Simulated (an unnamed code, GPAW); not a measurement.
# Cost against accuracy in the optics of CrSnS3 (model structure), part 2 of 2

Settings are changed, step by step, from a base run on CrSnS3 (model structure). The structure is a model built here, which may or may not match a known phase. It was built so: All O replaced by S and Pb replaced by Sn in the Pm-3m structure of CrPbO3. The cell is first relaxed with the unnamed code.

GPAW 26.7.0; DFT, RPBE, plane-wave PAW (GPAW data sets), scalar-relativistic, RPA, optical limit.

So far. Step 6 (Fewer bands): The Im ε (base run) has a distinct peak at 2.13 eV.  Step 7 (Carrier damping, 0.01 eV): The Im ε (base run) has a distinct peak at 2.13 eV. 

### Step 8. A changed input

In this try the input is made faulty on purpose, to show what that does.

df.py reads:

```python
from gpaw.response.df import DielectricFunction

df = DielectricFunction('full.gpw', frequencies={'type': 'nonlinear', 'domega0': 0.03, 'omega2': 8},
                        ecut=50,
                        eta=2.0,
                        nbands=54,
                        rate=0.03,
                        txt='df.txt')
for direction in ['x']:
    df.get_dielectric_function(xc='RPA', direction=direction, filename=f'df_{direction}.csv')
```

On the command line:

```sh
> OMP_NUM_THREADS=1 python df.py
```

Log:

```text
Using integrator: PointIntegrator
NonLinearFrequencyDescriptor(from 0.000 to 42.305 eV, 443 points)
Nonperiodic BCs:  [False False False]
Using integrator: PointIntegrator
NonLinearFrequencyDescriptor(from 0.000 to 42.305 eV, 443 points)
Nonperiodic BCs:  [False False False]
Using integrator: PointIntegrator

Calculating chi0 body with:
    Ground state adapter containing:
    Number of spins: 2
    Number of kpoints: 512
    Number of irreducible kpoints: 35
    Number of completely occupied states: 15
    Number of partially occupied states: 23

    Linear response parametrization:
    q_c: [0.0, 0.0, 0.0]
    Number of frequency points: 443
    Planewave cutoff: 50.0
    Number of bands: 54
    Number of planewaves: 81
    Broadening (eta): 2.0

Integrating chi0 body.

Symmetries of q_c:
    Direct symmetries (Uq -> q): 48
    Indirect symmetries (TUq -> q): 0
In total 48 allowed symmetries.

35 groups of equivalent kpoints. 93.1640625% reduction.

Integral kind: spectral function

Calculating chi0 optical extensions with:
    Ground state adapter containing:
    Number of spins: 2
    Number of kpoints: 512
    Number of irreducible kpoints: 35
    Number of completely occupied states: 15
    Number of partially occupied states: 23

    Linear response parametrization:
    Number of frequency points: 443
    Planewave cutoff: 50.0
    Number of bands: 54
    Number of planewaves: 81
    Broadening (eta): 2.0
Integrating chi0 head and wings.

Symmetries of q_c:
    Direct symmetries (Uq -> q): 48
    Indirect symmetries (TUq -> q): 0
In total 48 allowed symmetries.

35 groups of equivalent kpoints. 93.1640625% reduction.

Integral kind: spectral function wings

Calculating drude chi0 with:
    Number of frequency points:443
    Plasma frequency decay rate: 0.03 eV

    Ground state adapter containing:
    Number of spins: 2
    Number of kpoints: 512
    Number of irreducible kpoints: 35
    Number of completely occupied states: 15
    Number of partially occupied states: 23

Symmetries of q_c:
    Direct symmetries (Uq -> q): 48
    Indirect symmetries (TUq -> q): 0
In total 48 allowed symmetries.

35 groups of equivalent kpoints. 93.1640625% reduction.

Integral kind: intraband
Plasma frequency:
[[3.17+0.j 0.  +0.j 0.  +0.j]
 [0.  +0.j 3.17+0.j 0.  +0.j]
 [0.  +0.j 0.  +0.j 3.17+0.j]]
```

The run finished. A setting was moved off its sound value on purpose, so it serves as a test and not as the result.

The fault put into the input: a broadening of electronvolts.

The base run's input doesn't have this fault.

The Im ε has structure finer than the step of the table below, so its rows give means over 2 eV, whole bins alone (the curve runs from 0.305 to 18.5 eV). Peaks (eV: height): sound run 2.1: 15.5; this run 2.7: 6.22.

The runs together. Table of Im ε by photon energy; means over each step:

```csv
photon energy (eV),sound run,this run
2,12.4,5.71
4,8.73,5.51
6,3.24,3.75
8,3.03,2.84
10,2.68,2.41
12,2.16,1.95
14,1.43,1.52
16,1.25,1.26
```

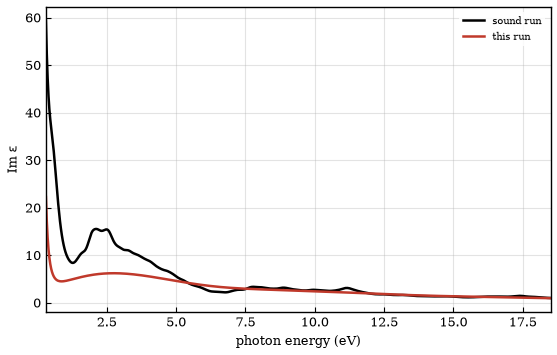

Im ε, plotted against photon energy.

### Step 9. Local-field cutoff, 130 eV

The size of the dielectric matrix is changed.

df.py: that of step 8 with these lines changed.

```diff
@@ -3,4 +3,4 @@
 df = DielectricFunction('full.gpw', frequencies={'type': 'nonlinear', 'domega0': 0.03, 'omega2': 8},
-                        ecut=50,
-                        eta=2.0,
+                        ecut=130,
+                        eta=0.2,
                         nbands=54,
```

On the command line:

```sh
> OMP_NUM_THREADS=1 python df.py
```

Log:

```text
Using integrator: PointIntegrator
NonLinearFrequencyDescriptor(from 0.000 to 42.305 eV, 443 points)
Nonperiodic BCs:  [False False False]
Using integrator: PointIntegrator
NonLinearFrequencyDescriptor(from 0.000 to 42.305 eV, 443 points)
Nonperiodic BCs:  [False False False]
Using integrator: PointIntegrator

Calculating chi0 body with:
    Ground state adapter containing:
    Number of spins: 2
    Number of kpoints: 512
    Number of irreducible kpoints: 35
    Number of completely occupied states: 15
    Number of partially occupied states: 23

[...]
Integral kind: spectral function wings

Calculating drude chi0 with:
    Number of frequency points:443
    Plasma frequency decay rate: 0.03 eV

    Ground state adapter containing:
    Number of spins: 2
    Number of kpoints: 512
    Number of irreducible kpoints: 35
    Number of completely occupied states: 15
    Number of partially occupied states: 23

Symmetries of q_c:
    Direct symmetries (Uq -> q): 48
    Indirect symmetries (TUq -> q): 0
In total 48 allowed symmetries.

35 groups of equivalent kpoints. 93.1640625% reduction.

Integral kind: intraband
Plasma frequency:
[[3.17+0.j 0.  +0.j 0.  +0.j]
 [0.  +0.j 3.17+0.j 0.  +0.j]
 [0.  +0.j 0.  +0.j 3.17+0.j]]
```

The runs together. Table of Im ε by photon energy; read off at these points:

```
photon energy (eV)  base run  local-field cutoff, 130 eV
               1.0      10.9                        10.9
               2.0      15.2                        15.1
               2.1      15.5                        15.4
               3.0      11.5                        11.5
               4.0      8.88                        8.89
               5.0      5.56                        5.64
               6.0      2.95                        3.17
               7.0      2.45                        2.51
               8.0      3.28                        3.20
               9.0      3.09                        2.96
              10.0      2.72                        2.58
              11.0      2.95                        2.76
              12.0      1.93                        1.74
              13.0      1.62                        1.42
              14.0      1.38                        1.20
              15.0      1.31                        1.13
              16.0      1.25                        1.00
              17.0      1.29                        1.56
              18.0      1.20                        1.68
```

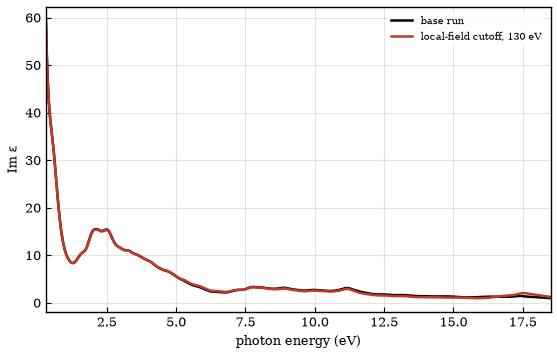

Im ε against photon energy.

The Im ε (base run) has a distinct peak at 2.13 eV. 

### Step 10. What came out

What this shows: The carriers' damping of 0.03 eV is typed, not computed; it shapes the response at the lowest energies. Spin-orbit coupling is left out although heavy atoms are present. The magnetic state comes from one start and need not be the lowest. The curves end at 19 eV, about where the summed bands run out. In this version of GPAW the matrix elements of the optical limit are incomplete, which can lower ε − 1 by up to a tenth where first-row anions or d states rule, and shift it by more in d metals. GPAW's carrier term has the form −ωp²/(ω + i·rate)², which damps like twice the rate and fails at low energy, so the curves leave the lowest energies out. In the base run the sum runs over mesh points 0.17 Å⁻¹ apart with no interpolation, so peaks are partly noise of the mesh, and the Drude plasma energy, a sum over the Fermi surface, isn't converged.

[Machine, clock and banner lines and Python warnings are left out of the logs.]

[Logs are printed without paths, hosts, clocks, repeated set-up lines and the standing remarks that a program may print on its own settings, such as how far it seeks lower states.]

[Hosts, paths, dates, database ids (printed as entryN), source tags and the programs' standing remarks are cut or masked in the printed files.]
